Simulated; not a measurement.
**Run report: Cu$_{2}$I$_{2}$, single-point calculation**

Cu$_{2}$I$_{2}$ ((CuI)2 ring), computed with RHF, rpa/def2-SVPD.

Some settings of this run were made unusual or wrong on purpose. The geometry was changed on purpose from one at this level: PBE0-D4/def2-SVP.

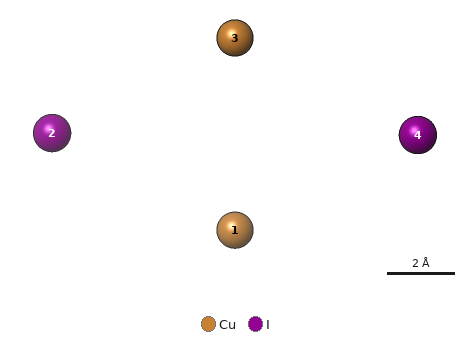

**Figure 1.** The structure (ball-and-stick view, seen on its broad side; atoms are numbered from 1 in the order of the input).

**Input**
```yaml
crystal:
  periodic: [false, false, false]
  atoms:
    - {symbol: Cu, position_ang: [1.782264, -1.200237, -1.982629]}
    - {symbol: I, position_ang: [-4.394775, -1.641523, -2.956808]}
    - {symbol: Cu, position_ang: [-1.782253, 1.200255, 1.982594]}
    - {symbol: I, position_ang: [4.394764, 1.641505, 2.956843]}
basis:
  gaussian: {orbitals: def2-SVPD}
hamiltonian: {xc: {name: HF}}
correlation: {method: rpa}
```

Run on 4 threads of Arm Neoverse V2, 23 GiB of memory available, shared host.

Launch command:
```bash
dft run in.yaml --threads 4 --pin off --events-out ev --progress --plain --max-ram 3916MiB
```

**Log**
```
Functional definition: HF
  name "HF"
  cite "Fock, Z. Phys. 61, 126 (1930) doi:10.1007/BF01340294"
  parent pbe
  exchange = exact_x
  correlation = 0
1612 factors; integrals over basis functions are off by at most 8.5e-4 eV
mean field evaluation 1: about -105317.9356 eV, gradient 6.3e1 eV
mean field evaluation 2: about -105317.9356 eV, gradient 6.3e1 eV
mean field evaluation 4: about -105324.4557 eV, gradient 3.3e0 eV
mean field evaluation 8: about -105324.5275 eV, gradient 3.3e-1 eV
mean field evaluation 16: about -105324.5308 eV, gradient 2.0e-6 eV
mean field evaluation 32: about -105324.5303 eV, gradient 1.4e-1 eV
mean field -105324.53083615 eV, -3870.6051166974 hartree, gradient 2.0e-6 eV, S^2 0.000000; 6 other end points of the search recorded, 0 dependent functions left out; unrestricted orbitals would lower it
mean field evaluation 64: about -105324.6271 eV, gradient 5.8e0 eV
unrestricted determinant -105326.54183409 eV, -3870.6790195084 hartree, S^2 2.0117
18 core orbitals not correlated: weight in the atoms' cores, before any rotation towards them, 1.000 or more for the frozen orbitals, at most 0.000 for the correlated occupied ones
reference -105324.53083615 eV, -3870.6051166974 hartree; 36, 36 occupied and 84, 84 virtual orbitals, 1612 factors
Total energy: -105349.82523387 eV, -3871.5346686686 hartree
```

**Outcome**

```json
{"quantity": "outcome", "value": "converged"}
{"quantity": "total energy", "value": "−105349.8252 eV"}
{"quantity": "mean-field energy", "value": "−105324.5308 eV"}
{"quantity": "SCF solution under orbital rotations", "value": "stable within restricted orbitals"}
{"quantity": "wall time", "value": "20 s (CPU time 71 s)"}
{"quantity": "peak memory", "value": "0.88 GiB"}
```

**Diagnosis**

This input holds a deliberate fault: apart. The program still converged; that alone doesn't make its numbers results for the intended system.
